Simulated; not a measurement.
# H_i (4-fold void) (+1) in a 32-atom cell of MgS (F-43m), part 2 of 2

Aim: the structure, spin and electronic states of H_i (4-fold void) in MgS (F-43m) with charge +1. The model is a cell of 32 host atoms with 1 H put in.

Plane-wave PAW DFT, PBEsol; relaxation and single points of a defect supercell at fixed charge in a uniform background.

So far: The structure; Relaxation, PBEsol.

## 2. Relaxation, PBEsol (continued)

Level of this step: plane-wave PAW DFT, PBEsol; relaxation of all atoms of a defect supercell at fixed charge in a uniform background.

Step by step:

```csv
step,energy less that of the first step (eV),largest force component (eV/Å)
1,0.0000,0.4957
2,-0.2219,0.5055
3,-0.4503,0.9363
4,-0.7040,1.4321
5,-1.0653,2.0062
6,-1.6233,2.3886
7,-2.1708,2.2837
8,-2.4292,3.7867
9,-2.7756,0.5463
10,-2.8150,0.4340
11,-2.8485,0.2453
12,-2.8751,0.2793
13,-2.9007,0.2152
14,-2.9212,0.0601
15,-2.9278,0.0185
16,-2.9240,0.2426
17,-2.9300,0.0182
18,-2.9298,0.0620
19,-2.9304,0.0136
20,-2.9303,0.0427
21,-2.9306,0.0015
22,-2.9306,0.0047
```

Relaxation steps 16, 18, 20 were tried and not accepted.

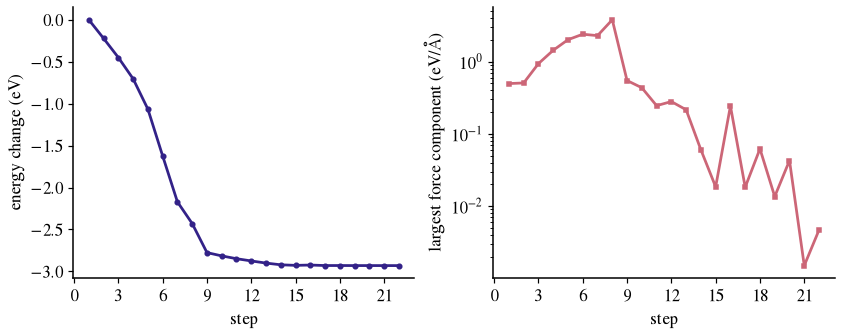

Energy and largest force along the relaxation.

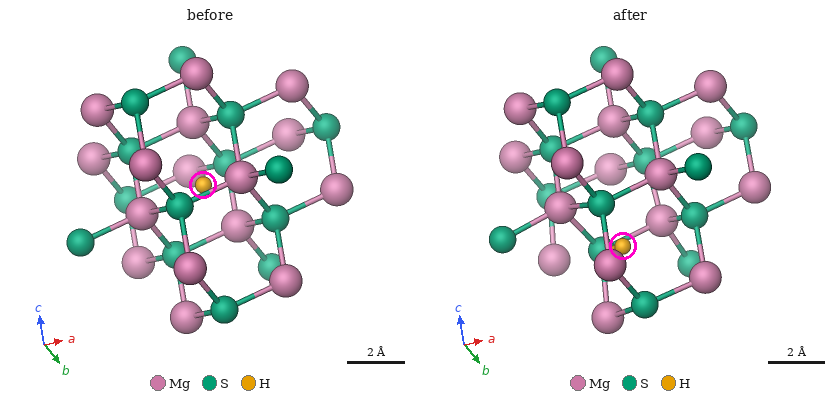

Before and after: the atoms that start within 5 Å of the centre. H33, which moves most, is ringed if it is among them.

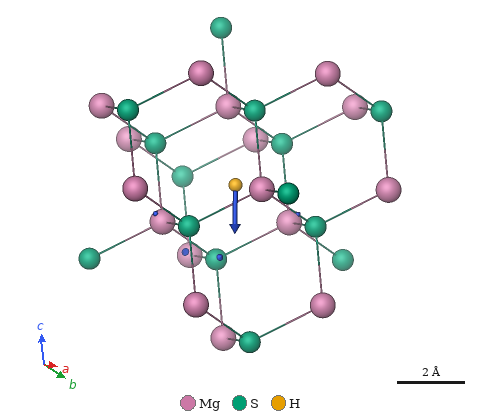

Displacements in the relaxation from the typed sites near the centre, scaled, the mean shift taken out; the longest in the cell stands for 2.24 Å.

The atoms that moved most (Å, from the sites as typed, ahead of the random displacement, the mean shift of all atoms taken out):

```csv
atom,dx,dy,dz,length
H33,-0.943,0.948,1.799,2.241
Mg14,0.254,-0.254,0.169,0.398
S18,-0.150,0.149,-0.236,0.317
Mg7,0.157,0.072,-0.159,0.235
Mg1,-0.073,-0.157,-0.159,0.235
Mg2,-0.072,0.072,0.072,0.125
Mg10,0.044,-0.045,-0.084,0.105
S30,0.034,-0.034,-0.089,0.101
```

Final coordinates:

```xyz
33
Lattice="-5.6515 5.6515 -5.6515 5.6515 5.6515 5.6515 5.6515 -5.6515 -5.6515" Properties=species:S:1:pos:R:3 pbc="T T T"
Mg   -0.0672   -0.1608   -0.1629
Mg    5.5846   -2.7578   -2.7578
Mg    5.7117   -0.0174   -0.0577
Mg    5.7118    2.7895    2.7492
Mg    2.8330   -2.8750   -5.6967
Mg    2.8580   -0.0310   -2.8905
Mg    2.9885    2.8938   -0.1628
Mg    2.8575    5.6218    2.7623
Mg    0.0373   -0.0176   -5.6863
Mg    0.0499    2.7768   -2.9139
Mg    0.0504    5.6454   -0.0451
Mg    5.6890    2.7669   -2.9026
Mg   -2.8073    2.7670   -5.7093
Mg   -2.5658    5.3932   -2.6605
Mg    2.8447    2.7898   -5.6862
Mg    2.8566    5.6207   -2.8889
S     1.4679   -1.4657   -1.4818
S     1.2685    1.5579    1.1728
S     7.1193   -1.4383   -1.4537
S     7.1033    1.3714    1.3604
S    -1.3870    1.4027   -1.4824
S     4.2654   -1.4386   -4.3225
S     4.2931    1.3590   -1.4819
S     4.2926    4.2130    1.3726
S     1.4145   -1.4513   -7.1198
S     1.4556    1.3715   -4.2951
S     1.4243    4.2133   -1.4819
S     1.4554    7.0268    1.3601
S    -1.3864    1.3590   -7.1051
S    -1.3736    4.2006   -4.3321
S    -1.3730    7.0641   -1.4681
S     4.2655    4.1861   -4.2790
H     0.4752    2.3568    0.3816
```

The largest force component ends at 0.0047 eV/Å, within the tolerance of 0.01 eV/Å. The energy fell by 2.93 eV, counted from the randomly displaced start.

Neighbours of H33 at the end:

```csv
atom,distance (Å)
S18,1.376
Mg2,2.625
Mg7,2.627
Mg1,2.632
S22,2.794
S27,2.796
S21,2.802
Mg11,3.343
Mg5,3.348
Mg10,3.349
```

Among the atoms that came to bonding distance: S18–H33 1.38 Å (from 2.83).

## 3. Levels and charges at this geometry

Defect states can disperse in a cell of this size, so the energy is taken again at a 2×2×2 shifted mesh, on the relaxed structure. This run also reports how far each state near the gap is spread.

The sampling is now a 2×2×2 shifted mesh.

Input file qp1.point/input.yaml:

```yaml
crystal:
  checkpoint: "../qp1.relax_smeared.run"
  host: checkpoint
total_charge: 1
basis:
  ecutwfc: 420
  xc_grid: 2
hamiltonian:
  xc: pbesol
kpoints:
  mp_grid: { grid: [2, 2, 2], shift: [0.5, 0.5, 0.5] }
scf:
  occupations: { method: fermi_dirac, width: 0.01 }
  max_iter: 100
output:
  forces: true
  eigenvalues: true
  charged_corrections:
    epsilon: 4.14
    static_epsilon: 6.69
    defect_position: [0.25, 0.250001, 0.25]
  eigenstates: { localisation: true }
  populations: true
  band_densities: [{ bands: [v1, v1] }, { bands: [c1, c1] }]
  write_density: true
  write_potential: true
  volumetric_format: npy
checkpoint:
  read: "../qp1.relax_smeared.run"
  write: "../qp1.point.run"
  compress: false
  write_wavefunctions: false
  write_every: 100000
```

On the command line:

```console
$ dft run input.yaml --threads 4 --pin off --max-ram 7536MiB --backend cpu --events-out ev --progress --plain --runs-dir out
```

Numbers of over 12 decimals in the logs are rounded to 6 here.

Output:

```text
[...]
crystal.checkpoint: the structure is that of <dir>, a `relax` run, at its step 22: its result, under pbesol at a charge of 1 e; 33 atoms read, 0 with a starting moment; crystal.structure_sha256 for this input is
[...]
Crystal: 33 atoms, lattice volume = 722.036 Å³
Basis set: ecut = 420 eV, 14171 PW (Γ), exchange–correlation on 144×144×144 points (8 copies of the dense FFT grid, shifted against one another)
Bands: 161, of which v1, the nominal top of the filled ones, is band 128 counted from 1 (127 counted from 0)
Symmetry: 1 space group operations
[...]
k-points: 4 of 8 (time reversal used)
[...]
iter 1 solved again at ethr=7.72e-6 eV; its pass at ethr=3.10e-3 eV (dr2=1.98e-2 eV) is discarded
[...]
SCF iter   6: F=-44815.743616 eV  HF=-44815.743616 eV  |F-HF|=2.96e-8  |Δ(HF+E_count)|=   1.02e-6  Δρ=1.63e-6  dr2=1.81e-8  ethr=3.91e-11  ⟨swp⟩=17.0  Hψ=5450  notcnv=0
SCF 1 converged in 6 iterations: F = -44815.743616 eV  dr2 = 1.81e-8
[...]
SCF converged after 6 iterations
Free energy (F): -44815.743616 eV
[...]
Internal energy: -44815.743616 eV  (E = F + TS)
E sigma→0 (E₀):  -44815.743616 eV
Fermi energy:    4.993063 eV
[...]
--- Forces (eV/Å), atoms counted from 1 ---
  atom   1  Mg     0.00592609     0.00659989     0.00599853
  atom   2  Mg     0.00642368    -0.00739789    -0.00674245
  [... 3 atoms left out ...]
  atom   6  Mg     0.00135982    -0.00128322     0.00445065
  atom   7  Mg    -0.00580838    -0.00747759     0.00695700
  [... 2 atoms left out ...]
  atom  10  Mg    -0.00723221     0.00696802    -0.00113317
  [... 6 atoms left out ...]
  atom  17  S      0.00781800     0.00907761    -0.01724518
  atom  18  S      0.05824021    -0.05624505     0.05898895
  [... 2 atoms left out ...]
  atom  21  S      0.00055090     0.00428449     0.00064181
  [... 1 atom left out ...]
  atom  23  S     -0.00921702    -0.00783377    -0.01755764
  [... 3 atoms left out ...]
  atom  27  S     -0.00461576     0.00035955    -0.00004549
  [... 5 atoms left out ...]
  atom  33  H     -0.02822295     0.02737547    -0.02808734
  max |Σ_I F_I| component: 1.56e-6 eV/Å
--- Charged-cell corrections in eV (Makov–Payne, q = +1.000 e, ε = 4.140 of the electrons, 6.690 with the ions) ---
[...]
E_corr1          = +0.559932  (monopole, q²α_M/2εL)
  F Makov-Payne    = n/a  (the rows are of the electrons' constant alone; dft place-levels tells what screens the charge)
[...]
--- Band table (eV) ---
[...]
[... further k-points left out ...]
--- Löwdin populations: 33 sites ---
  site symbol       q [e]
     0     Mg      8.5842
     1     Mg      8.5841
  [... 3 atoms left out ...]
     5     Mg      8.5868
     6     Mg      8.5842
  [... 2 atoms left out ...]
     9     Mg      8.5912
  [... 6 atoms left out ...]
    16      S      7.2682
    17      S      6.7722
  [... 2 atoms left out ...]
    20      S      7.2654
  [... 1 atom left out ...]
    22      S      7.2682
  [... 3 atoms left out ...]
    26      S      7.2652
  [... 5 atoms left out ...]
    32      H      0.8578
  spilling = 0.007705 (of n_electrons = 256.000000)
--- Band densities, each state counted as filled ---
  window                                       electrons  max residual (eV)  cut levels
  bands: [v1, v1]                               2.000000             1.0e-9           0
  bands: [c1, c1]                               2.000000             1.8e-4           0
```

The job ended after 14 s (4 threads of AMD EPYC 9R14 (Zen 4), shared host; peak memory 2.3 GiB).

Under PBEsol at a 2×2×2 shifted mesh the largest force component on this structure is 0.06 eV/Å.

From eigenstates.tsv, first k-point; energies on the run's zero. The participation number counts the atoms that a state is spread over, of 33; bands count from 0.

```csv
spin,band,energy (eV),occupation,participation,largest share on,share
both,122,2.905,2.00,17.9,S29,0.10
both,123,2.971,2.00,14.4,S20,0.12
both,124,2.971,2.00,14.4,S26,0.12
both,125,2.996,2.00,14.9,S20,0.14
both,126,2.996,2.00,14.9,S28,0.11
both,127,2.998,2.00,17.7,S28,0.08
both,128,6.979,0.00,7.1,Mg14,0.23
both,129,7.821,0.00,14.7,Mg14,0.18
both,130,7.948,0.00,26.5,Mg2,0.07
both,131,7.998,0.00,26.8,Mg2,0.06
both,132,7.998,0.00,26.8,Mg1,0.08
```

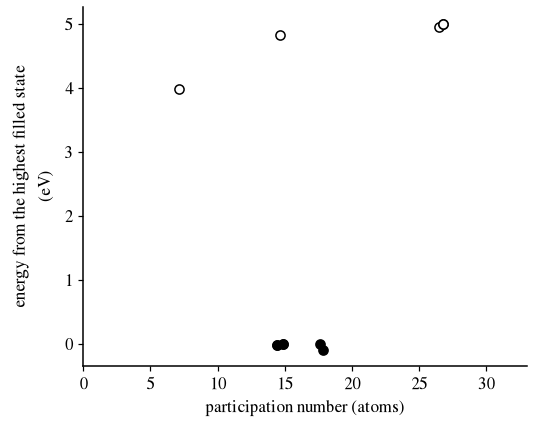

States next to the filling edge at the first k-point: energy against spread. Filled marks are occupied, open marks empty.

Under PBEsol at the first k-point of a 2×2×2 shifted mesh, the highest filled state is spread over 18 of 33 atoms, and the lowest empty one, 3.98 eV above it, is spread over 7 of 33 atoms.

Löwdin populations of the atoms near the centre, and their excess over far atoms of the same element, which can also hold differences between inequivalent host sites (the log counts sites from 0):

```csv
atom,distance from the centre (Å),electrons,excess
H33,2.23,0.858,-
Mg10,2.44,8.591,0.005
Mg1,2.50,8.584,-0.002
Mg7,2.50,8.584,-0.002
Mg6,2.52,8.587,0.001
S18,2.59,6.772,-0.495
S21,2.80,7.265,-0.001
S27,2.80,7.265,-0.002
```

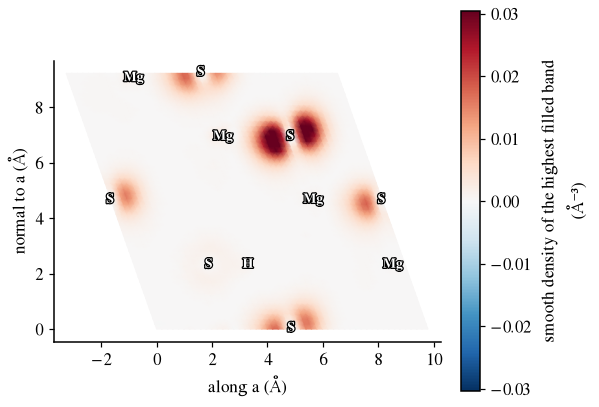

Smooth density of the highest filled band in the ac plane at fractional y = 0.250, through the centre, with atoms of Mg and S and H within 0.45 Å of it.

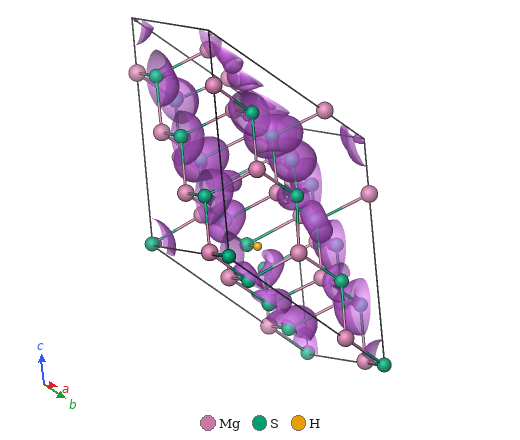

Surface of smooth density of the highest filled band = 0.01 Å⁻³, which holds about 50 % of the integral of its size. Bonds to atoms that aren't drawn are left out.

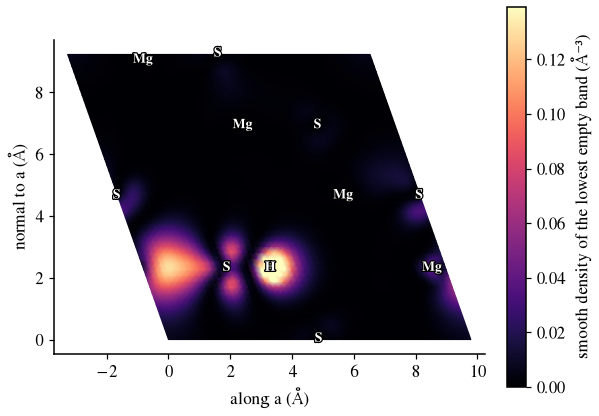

Smooth density of the lowest empty band in the ac plane at fractional y = 0.250, through the centre, with atoms of Mg and S and H within 0.45 Å of it.

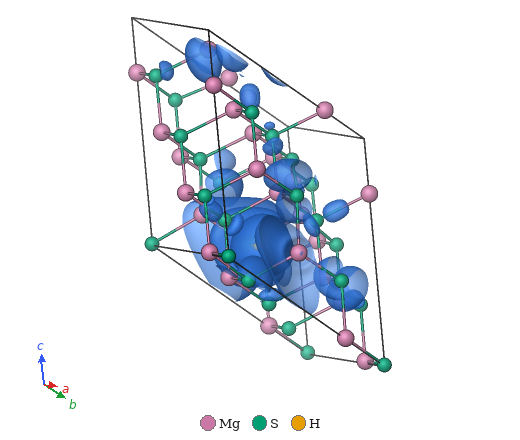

Surface of smooth density of the lowest empty band = 0.0052 Å⁻³, which holds about 70 % of the integral of its size. Bonds to atoms that aren't drawn are left out.

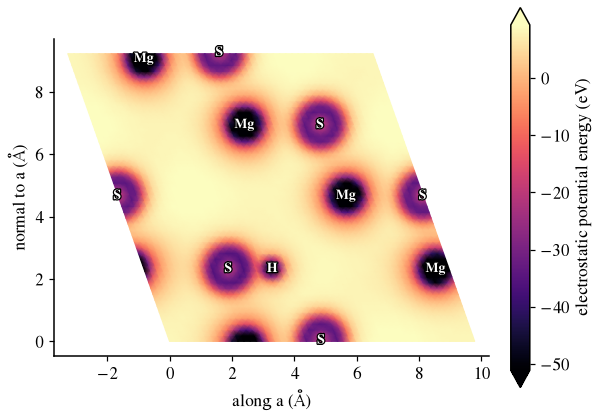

Electrostatic potential energy in the ac plane at fractional y = 0.250, through the centre, with atoms of Mg and S and H within 0.45 Å of it. With pseudopotentials it is smooth inside the atoms' cores, unlike the true potential.

From the caveats of place-levels on the PBEsol run of this state at a 2×2×2 shifted mesh, each cut to its opening words:

- charge +1: it parts from the run at its places by a charge that spreads by about 2 Å along one vector (1.4 Å or more is wide), by its potential at epsilon 4.14, taken for [...]

## 4. Outcome

```json
{
  "charge": "+1",
  "total moment": "none, the run has no spin polarisation",
  "energy gained in the first finished relaxation of this state as set up": "2.93 eV, from the start as set up",
  "largest displacement from the places given at the start": "2.24 Å",
  "neighbours of H33": "S 1.38, Mg 2.63, Mg 2.63, Mg 2.63, S 2.79, S 2.80, S 2.80 Å",
  "highest filled state at the first k-point": "spread over 18 of 33 atoms",
  "lowest empty state at the first k-point": "3.98 eV above it, spread over 7 of 33 atoms"
}
```

**Reading.** At charge +1 the cell relaxes by 2.93 eV from its start (a figure that depends in part on that start) in its first finished relaxation; after the last one (PBEsol) atoms stand up to 2.24 Å from the places given at the start; at the first k-point the highest filled state is spread over 18 of 33 atoms and the lowest empty one lies 3.98 eV above it. place-levels (PBEsol) holds charge +1 at 0 μB. The energy fell by 2.931 eV from the randomly displaced start; against the sites as typed, H33 ends farthest off, by 2.24 Å, once the mean shift is taken out. H33 ends 2.23 Å from where it was put, so the defect's name tells the start alone. Against a neutral run at the same places, place-levels reads the difference in charge as wide (2.01 Å where it is widest against the cell, wide from 1.38 Å); the carrier so read can be that of either run. Keep in mind: PBEsol makes the gap too small and tends to spread out bound carriers.

[Logs are printed without paths, hosts, clocks, repeated set-up lines and the standing remarks that a program may print on its own settings, such as how far it seeks lower states.]

[Hosts, paths, dates, database ids (printed as entryN), source tags and the programs' standing remarks are cut or masked in the printed files.]

[A defect's name tells the site on which it was built; relaxed atoms can leave that site.]

[For some hosts the program warned that the k-mesh of the response run may be too coarse for force constants and the static dielectric constant; such warnings are not shown here.]
